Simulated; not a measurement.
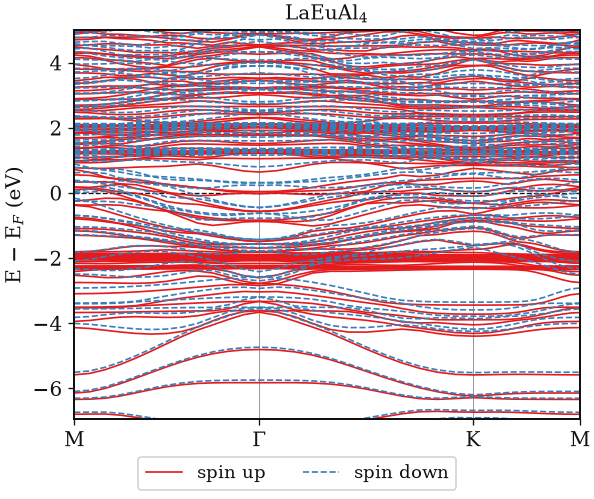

Band structure. Energies are counted from the Fermi level.

This input was run:

```
crystal:
  lattice:
    - [5.7532605983, 0.0, 0.0]
    - [-2.8766302992, 4.9824698327, 0.0]
    - [0.0, 0.0, 27.3319043135]
  atoms:
    - { symbol: La, position: [0.6666666667, 0.3333333333, 0.2779683099], spin: 0.12 }
    - { symbol: Al, position: [0.3333333333, 0.6666666667, 0.295775509] }
    - { symbol: Eu, position: [0.0, 0.0, 0.3168132414], spin: 7.72 }
    - { symbol: Al, position: [0.5001022926, 0.0002045853, 0.3814324457] }
    - { symbol: Al, position: [0.9997954147, 0.4998977074, 0.3814324457] }
    - { symbol: Al, position: [0.5001022926, 0.4998977074, 0.3814324457] }
    - { symbol: La, position: [0.0, 0.0, 0.4466335512] }
    - { symbol: Al, position: [0.6666666667, 0.3333333333, 0.4678451527] }
    - { symbol: Eu, position: [0.3333333333, 0.6666666667, 0.4894213753], spin: 7.65 }
    - { symbol: Al, position: [0.8338968397, 0.6677936793, 0.5537157898] }
    - { symbol: Al, position: [0.3322063207, 0.1661031603, 0.5537157898] }
    - { symbol: Al, position: [0.8338968397, 0.1661031603, 0.5537157898] }
    - { symbol: La, position: [0.3333333333, 0.6666666667, 0.6173613769] }
    - { symbol: Al, position: [0.0, 0.0, 0.6389454398] }
    - { symbol: Eu, position: [0.6666666667, 0.3333333333, 0.6668432436], spin: 7.62 }
    - { symbol: Al, position: [0.1637805806, 0.3275611611, 0.7233326716] }
    - { symbol: Al, position: [0.6724388389, 0.8362194194, 0.7233326716] }
    - { symbol: Al, position: [0.1637805806, 0.8362194194, 0.7233326716] }
basis:
  ecutwfc: 420
kpoints:
  mp_grid: { grid: [6, 6, 1] }
  band_path:
    path:
      - [0.5, 0, 0]
      - [0, 0, 0]
      - [0.3333333333333, 0.3333333333333, 0]
      - [0.5, 0, 0]
    npoints: 12
hamiltonian:
  xc: pbe
  hubbard: { sites: [{ species: Eu, l: f, u_eff: 6.0 }] }
scf:
  occupations: { method: gaussian, width: 0.1 }
  lower_state_search: "off"
  n_extra_bands: 72
output:
  forces: true
  eigenvalues: true
  hubbard: { sites: [{ species: Eu, l: f }, { species: La, l: f }] }
  populations: true
  fatbands: true
  write_density: true
  write_potential: true
  elf: true
  volumetric_format: npy
magnetization:
  spin_polarized: true
efield:
  axis: 3
  dipole_correction: true
  ramp_width: 0.04
checkpoint:
  read: start.run
  write: ck
  compress: false
  write_wavefunctions: false
  write_every: 100000
```

Command:
```bash
dft run input.yaml --threads 4 --pin off --max-ram 10240MiB --backend cpu --events-out ev --progress --plain --runs-dir out
```

Question: Does this material conduct, going by its bands?

Answer: A metal: bands cross the Fermi level along this path.

Question: Are there flat bands near the Fermi level?

Answer: 22 bands within 1.5 eV of the Fermi level are narrower than 0.3 eV along the path; they lie between 0.6 and 1.6 eV and signal localised states.

The run may have settled in a state above the lowest, so this need not be the ground state. Spin-orbit coupling is left out, which matters for Eu.

Timing: the calculation behind this (18 atoms in its input, 3 SCF iterations) took 2.5 min on 4 threads of AMD EPYC 9R45 (Zen 5), with a peak memory of 7.2 GiB. The host was shared with other jobs. The program was a development build.
